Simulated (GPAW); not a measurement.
# The K edge of As with and without a core hole

As (space group Pm3̄m, No. 221); a = 2.704 Å. Nearest to the absorbing atom are six As at 2.70 Å. GPAW gave the spectrum, with LDA and dipole transitions into the empty bands. The lines are broadened by a Gaussian of 2.14 eV full width that widens to 3.5 eV at 25 eV.

Both curves are for the same site and scaled to the same mean over the first 20 eV, so a change of the whole doesn't show. Each counts energy from its own Fermi level.

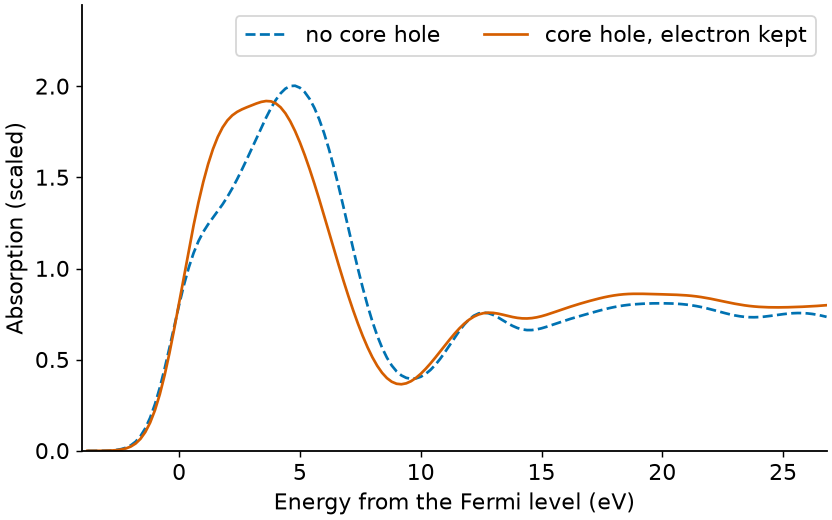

Point by point the curves differ by up to 23 % of the greatest height. Only 6.6 Å part a hole from its images, so a larger cell could change the shape somewhat. As normally takes another structure (R3̄m).

Values given without a source come from calculations.

Measured cost of the runs behind these results (GPAW, LDA, As, cutoff 430 eV), all on 4 MPI ranks of Arm Neoverse V2, shared host:

| run | atoms | k-mesh | spectrum's k-mesh | empty bands | core hole | wall time |
| --- | --- | --- | --- | --- | --- | --- |
| SCF | 1 | 9×9×9 | – | – | – | 2.6 s |
| core-level spectrum | 1 | 12×12×12 | 9×9×9 | 15 | – | 4.2 s |
| core-level spectrum | 12 | 5×4×5 | 5×4×5 | 144 | XCH | 3.2 min |
